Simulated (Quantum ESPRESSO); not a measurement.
# InAs (F-43m): zone-centre phonons

Aim: the zone-centre modes of InAs (F-43m).

Calculated with Quantum ESPRESSO 7.5; DFT LDA, scalar-relativistic, plane waves, GBRV ultrasoft pseudopotentials.

The database entry behind the starting cell differs from later determinations by our own check (about 0.4 % short), so it need not match the best structure at ambient conditions.

## Step 1: Starting point

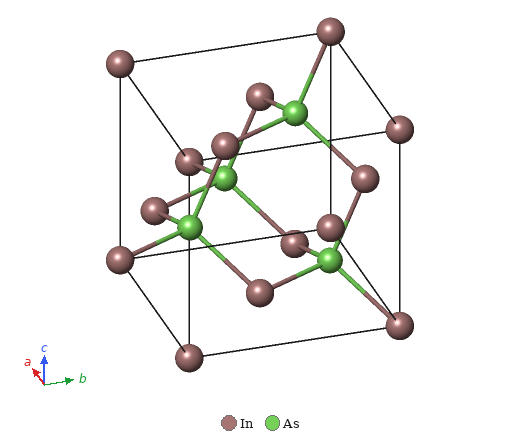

The cell as given, from a free direction (indium brown, arsenic green). This picture shows the conventional cell, with its axes. Bonds to atoms that aren't drawn are left out. Some periodic images of atoms are drawn too.

## Step 2: A first look

Before anything dear is run, a loose run with smearing shows whether this is a metal and how far the cell is from rest.

File probe.in:

```
&control
   calculation = 'scf'
   prefix = 'x'
   outdir = './tmp'
   pseudo_dir = './pseudo'
   tprnfor = .true.
   tstress = .true.
   verbosity = 'high'
/
&system
   ibrav = 2
   celldm(1) = 11.40638689
   nat = 2
   ntyp = 2
   ecutwfc = 50.0
   ecutrho = 400.0
   occupations = 'smearing'
   smearing = 'gaussian'
   degauss = 0.01
/
&electrons
   conv_thr = 1.0d-07
   mixing_beta = 0.7
   electron_maxstep = 100
/
ATOMIC_SPECIES
 In    114.8180  In.upf
 As     74.9216  As.upf
ATOMIC_POSITIONS crystal
 In     0.000000000   0.000000000   0.000000000
 As     0.250000000   0.250000000   0.250000000
K_POINTS automatic
 6 6 6 1 1 1
```

Run with:

```sh
> OMP_NUM_THREADS=1 mpirun -n 4 pw.x -nk 4 -in probe.in > probe.out
```

The log of the run:

```text
[banners, grids, parts of the stress and lines that vanish by symmetry left out]
Program PWSCF v.7.5
     bravais-lattice index     =            2
     lattice parameter (alat)  =      11.4064  a.u.
[...]
kinetic-energy cutoff     =      50.0000  Ry
     charge density cutoff     =     400.0000  Ry
     scf convergence threshold =      1.0E-07
[...]
Exchange-correlation= SLA  PZ   NOGX NOGC
                           (   1   1   0   0   0   0   0)
[...]
24 Sym. Ops. (no inversion) found
[...]
(     0          1          0      )
                  (     0          0          1      )
[...]
(  0.0000000  1.0000000  0.0000000 )
                  (  0.0000000  0.0000000  1.0000000 )
[...]
(     1          0         -1      )
                  (     0          0         -1      )
[...]
(  0.0000000  1.0000000  0.0000000 )
[...]
(    -1          0          1      )
                  (    -1          0          0      )
[...]
(  0.0000000  0.0000000  1.0000000 )
                  (  0.0000000 -1.0000000  0.0000000 )
[...]
number of k points=    28  Gaussian smearing, width (Ry)=  0.0100
[...]
End of self-consistent calculation
[...]
the Fermi energy is     6.6995 ev
!    total energy              =    -172.95097316 Ry
[...]
convergence has been achieved in   7 iterations
[...]
atom    1 type  1   force =     0.00000000    0.00000000    0.00000000
     atom    2 type  2   force =     0.00000000    0.00000000   -0.00000000
[...]
Total force =     0.000000     Total SCF correction =     0.000000
[...]
total   stress  (Ry/bohr**3)                   (kbar)     P=       -1.27
[...]
XML data file, charge density, pseudopotentials, collected wavefunctions

   JOB DONE.
```

Run time: 5.6 s. Hardware: 4 MPI ranks of Arm Neoverse V2, shared host.

Numbers from this step:

- volume per atom: 27.49 Å³
- pressure: -0.127 GPa
- gap on the k-mesh: 0.7922 eV

A gap of 0.79 eV opens on this mesh, so the crystal is taken as an insulator; the start stands at -0.13 GPa.

## Step 3: Relaxing the cell and atoms

The relaxation runs at a cutoff a fifth above that of the response, since stress converges more slowly with the basis than frequencies do. Forces and stress are brought to rest with tight thresholds.

File relax.in:

```
&control
   calculation = 'vc-relax'
   prefix = 'x'
   outdir = './tmp'
   pseudo_dir = './pseudo'
   tprnfor = .true.
   tstress = .true.
   forc_conv_thr = 2.0d-05
   etot_conv_thr = 1.0d-07
   nstep = 40
/
&system
   ibrav = 2
   celldm(1) = 11.40638689
   nat = 2
   ntyp = 2
   ecutwfc = 60
   ecutrho = 480.0
   occupations = 'fixed'
   nbnd = 11
/
&electrons
   conv_thr = 1.0d-11
   mixing_beta = 0.7
   electron_maxstep = 100
/
&ions
/
&cell
   press_conv_thr = 0.2
/
ATOMIC_SPECIES
 In    114.8180  In.upf
 As     74.9216  As.upf
ATOMIC_POSITIONS crystal
 In     0.000000000   0.000000000   0.000000000
 As     0.250000000   0.250000000   0.250000000
K_POINTS automatic
 8 8 8 1 1 1
```

Run with:

```sh
> OMP_NUM_THREADS=1 mpirun -n 4 pw.x -nk 4 -in relax.in > relax.out
```

The log of the run:

```text
[banners, grids, parts of the stress and lines that vanish by symmetry left out]
[banner, memory and clock lines left out]
Program PWSCF v.7.5

[...]
kinetic-energy cutoff     =      60.0000  Ry
     charge density cutoff     =     480.0000  Ry
     scf convergence threshold =      1.0E-11
[...]
energy convergence thresh.=      1.0E-07
     force convergence thresh. =      2.0E-05
     press convergence thresh. =      2.0E-01
     Exchange-correlation= SLA  PZ   NOGX NOGC
                           (   1   1   0   0   0   0   0)
[...]
24 Sym. Ops. (no inversion) found
[...]
number of k points=    60
[...]
c_bands:  1 eigenvalues not converged
[...]
End of self-consistent calculation
[...]
highest occupied, lowest unoccupied level (ev):     6.3350    6.9095
!    total energy              =    -172.95185758 Ry
[...]
convergence has been achieved in  11 iterations
[...]
atom    1 type  1   force =     0.00000000    0.00000000    0.00000000
     atom    2 type  2   force =    -0.00000000    0.00000000   -0.00000000
     Total force =     0.000000     Total SCF correction =     0.000000
[...]
total   stress  (Ry/bohr**3)                   (kbar)     P=       -5.77
[...]
number of bfgs steps    =   0
[...]
CELL_PARAMETERS (alat= 11.40638689)
[...]
ATOMIC_POSITIONS (crystal)
In               0.0000000000        0.0000000000        0.0000000000
As               0.2500000000        0.2500000000        0.2500000000
[...]
New effective cutoffs (rho, wfc):  480.37   60.12
[...]
End of self-consistent calculation
[...]
highest occupied, lowest unoccupied level (ev):     6.3710    6.9531
!    total energy              =    -172.95189362 Ry
[...]
convergence has been achieved in   7 iterations
[...]
atom    1 type  1   force =     0.00000000    0.00000000    0.00000000
     atom    2 type  2   force =     0.00000000    0.00000000    0.00000000
     Total force =     0.000000     Total SCF correction =     0.000000
[...]
total   stress  (Ry/bohr**3)                   (kbar)     P=       -4.11
[...]
number of bfgs steps    =   1
[...]
CELL_PARAMETERS (alat= 11.40638689)
[...]
ATOMIC_POSITIONS (crystal)
In               0.0000000000        0.0000000000        0.0000000000
As               0.2500000000        0.2500000000        0.2500000000
[...]
New effective cutoffs (rho, wfc):  481.79   60.29
[...]
End of self-consistent calculation
[...]
highest occupied, lowest unoccupied level (ev):     6.4254    7.0191
!    total energy              =    -172.95192365 Ry
[...]
convergence has been achieved in   8 iterations
[...]
atom    1 type  1   force =     0.00000000    0.00000000    0.00000000
     atom    2 type  2   force =    -0.00000000   -0.00000000   -0.00000000
     Total force =     0.000000     Total SCF correction =     0.000000
[...]
total   stress  (Ry/bohr**3)                   (kbar)     P=       -1.57
[...]
number of bfgs steps    =   2
[...]
CELL_PARAMETERS (alat= 11.40638689)
[...]
ATOMIC_POSITIONS (crystal)
[...]
New effective cutoffs (rho, wfc):  482.66   60.40
[...]
End of self-consistent calculation
[...]
highest occupied, lowest unoccupied level (ev):     6.4591    7.0599
!    total energy              =    -172.95192581 Ry
[...]
convergence has been achieved in   8 iterations
[...]
atom    1 type  1   force =    -0.00000000   -0.00000000   -0.00000000
     atom    2 type  2   force =    -0.00000000    0.00000000   -0.00000000
     Total force =     0.000000     Total SCF correction =     0.000000
[...]
total   stress  (Ry/bohr**3)                   (kbar)     P=        0.02
[...]
number of bfgs steps    =   3
[...]
small trust_radius: resetting bfgs history
[...]
CELL_PARAMETERS (alat= 11.40638689)
[...]
ATOMIC_POSITIONS (crystal)
[...]
New effective cutoffs (rho, wfc):  482.66   60.40
[...]
End of self-consistent calculation
[...]
highest occupied, lowest unoccupied level (ev):     6.4589    7.0598
!    total energy              =    -172.95192581 Ry
[...]
convergence has been achieved in   4 iterations
[...]
atom    1 type  1   force =    -0.00000000    0.00000000   -0.00000000
     atom    2 type  2   force =    -0.00000000    0.00000000   -0.00000000
     Total force =     0.000000     Total SCF correction =     0.000000
[...]
total   stress  (Ry/bohr**3)                   (kbar)     P=        0.02
[...]
bfgs converged in   5 scf cycles and   4 bfgs steps
[...]
End of BFGS Geometry Optimization
     Final enthalpy           =    -172.9519258079 Ry
     File ./tmp/x.bfgs deleted, as requested
[...]
CELL_PARAMETERS (alat= 11.40638689)
[...]
ATOMIC_POSITIONS (crystal)
In              -0.0000000000        0.0000000000       -0.0000000000
As               0.2500000000        0.2500000000        0.2500000000
[...]
Final scf calculation at the relaxed structure.
[...]
kinetic-energy cutoff     =      60.0000  Ry
     charge density cutoff     =     480.0000  Ry
     scf convergence threshold =      1.0E-13
[...]
press convergence thresh. =      2.0E-01
     Exchange-correlation= SLA  PZ   NOGX NOGC
                           (   1   1   0   0   0   0   0)
[...]
24 Sym. Ops. (no inversion) found
[...]
number of k points=    60
[...]
c_bands:  1 eigenvalues not converged
     c_bands:  1 eigenvalues not converged
     c_bands:  1 eigenvalues not converged
     c_bands:  1 eigenvalues not converged
     c_bands:  1 eigenvalues not converged
[...]
End of self-consistent calculation
[...]
highest occupied, lowest unoccupied level (ev):     6.4589    7.0598
!    total energy              =    -172.95182007 Ry
[...]
convergence has been achieved in  12 iterations
[...]
atom    1 type  1   force =     0.00000000   -0.00000000   -0.00000000
     atom    2 type  2   force =    -0.00000000    0.00000000    0.00000000
     Total force =     0.000000     Total SCF correction =     0.000000
[...]
total   stress  (Ry/bohr**3)                   (kbar)     P=        0.32
[...]
XML data file, charge density, pseudopotentials, collected wavefunctions
```

The job ended after 59 s (4 MPI ranks; 3.9 min of CPU time).

Step by step:

| step | energy less that of the first step (eV) | largest force (eV/Å) | pressure (GPa) | volume (Å³) |
| --- | --- | --- | --- | --- |
| 1 | 0.0000 | 0.0000 | -0.58 | 54.98 |
| 2 | -0.0005 | 0.0000 | -0.41 | 54.82 |
| 3 | -0.0009 | 0.0000 | -0.16 | 54.57 |
| 4 | -0.0009 | 0.0000 | 0.00 | 54.43 |
| 5 | -0.0009 | 0.0000 | 0.00 | 54.43 |
| 6 | 0.0005 | 0.0000 | 0.03 | 54.43 |

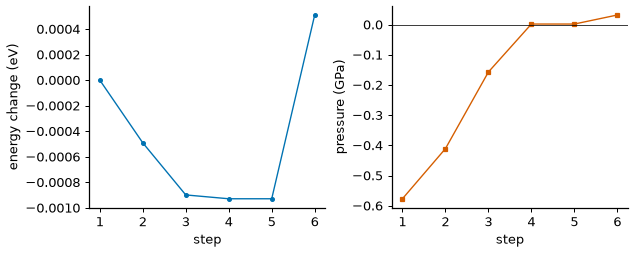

Energy and pressure along the relaxation.

| conventional cell, symmetrised | before | after | change |
| --- | --- | --- | --- |
| a (Å) | 6.036 | 6.016 | -0.3 % |
| b (Å) | 6.036 | 6.016 | -0.3 % |
| c (Å) | 6.036 | 6.016 | -0.3 % |
| volume (Å³/atom) | 27.49 | 27.21 | -1.0 % |

The relaxed structure:

```xyz
2
Lattice="-3.0079 0.0000 3.0079 0.0000 3.0079 3.0079 -3.0079 3.0079 0.0000" Properties=species:S:1:pos:R:3 pbc="T T T"
In    0.0000    0.0000    0.0000
As   -1.5039    1.5039    1.5039
```

The last row of the table of steps is pw.x's closing run on a basis chosen anew for the final cell, so its energy can jump.

Read from the output:

| Quantity | Value |
| --- | --- |
| volume per atom | 27.21 Å³ |
| pressure | 0.032 GPa |
| gap on the k-mesh | 0.6009 eV |

The volume changes by -1.0 % from the cell with which this run began.

## Step 4: Ground state

The response is built on this ground state, so it is converged far tighter than an energy would need. With a gap, occupations are fixed, which also allows the response to an electric field.

File scf.in:

```
&control
   calculation = 'scf'
   prefix = 'x'
   outdir = './tmp'
   pseudo_dir = './pseudo'
   tprnfor = .true.
   tstress = .true.
/
&system
   ibrav = 2
   celldm(1) = 11.36812079
   nat = 2
   ntyp = 2
   ecutwfc = 50.0
   ecutrho = 400.0
   occupations = 'fixed'
   nbnd = 11
/
&electrons
   conv_thr = 1.0d-12
   mixing_beta = 0.7
   electron_maxstep = 100
/
ATOMIC_SPECIES
 In    114.8180  In.upf
 As     74.9216  As.upf
ATOMIC_POSITIONS crystal
 In     0.000000000   0.000000000   0.000000000
 As     0.250000000   0.250000000   0.250000000
K_POINTS automatic
 8 8 8 1 1 1
```

Run with:

```sh
> OMP_NUM_THREADS=1 mpirun -n 4 pw.x -nk 4 -in scf.in > scf.out
```

The log of the run:

```text
[banners, grids, parts of the stress and lines that vanish by symmetry left out]
[banner, memory and clock lines left out]
Program PWSCF v.7.5

[...]
kinetic-energy cutoff     =      50.0000  Ry
     charge density cutoff     =     400.0000  Ry
     scf convergence threshold =      1.0E-12
[...]
Exchange-correlation= SLA  PZ   NOGX NOGC
                           (   1   1   0   0   0   0   0)
[...]
24 Sym. Ops. (no inversion) found
[...]
number of k points=    60
[...]
c_bands:  1 eigenvalues not converged
[...]
End of self-consistent calculation
[...]
highest occupied, lowest unoccupied level (ev):     6.4594    7.0601
!    total energy              =    -172.95095314 Ry
[...]
convergence has been achieved in  11 iterations
[...]
atom    1 type  1   force =     0.00000000    0.00000000   -0.00000000
     atom    2 type  2   force =     0.00000000    0.00000000    0.00000000
     Total force =     0.000000     Total SCF correction =     0.000000
[...]
total   stress  (Ry/bohr**3)                   (kbar)     P=        3.65
[...]
XML data file, charge density, pseudopotentials, collected wavefunctions
```

The job ended after 12 s (4 MPI ranks; 48 s of CPU time).

Numbers from this step:

- pressure: 0.365 GPa
- gap on the k-mesh: 0.6007 eV

The cell stands at 0.36 GPa, so the frequencies below are those of a cell under stress.

(Continued in part 2 of 4.)

[Host names and launcher messages were left out of these logs when they were recorded.]

[Logs are printed without paths, hosts, clocks, repeated set-up lines and the standing remarks that a program may print on its own settings, such as how far it seeks lower states.]

[Hosts, paths, dates, database ids (printed as entryN), source tags and the programs' standing remarks are cut or masked in the printed files.]
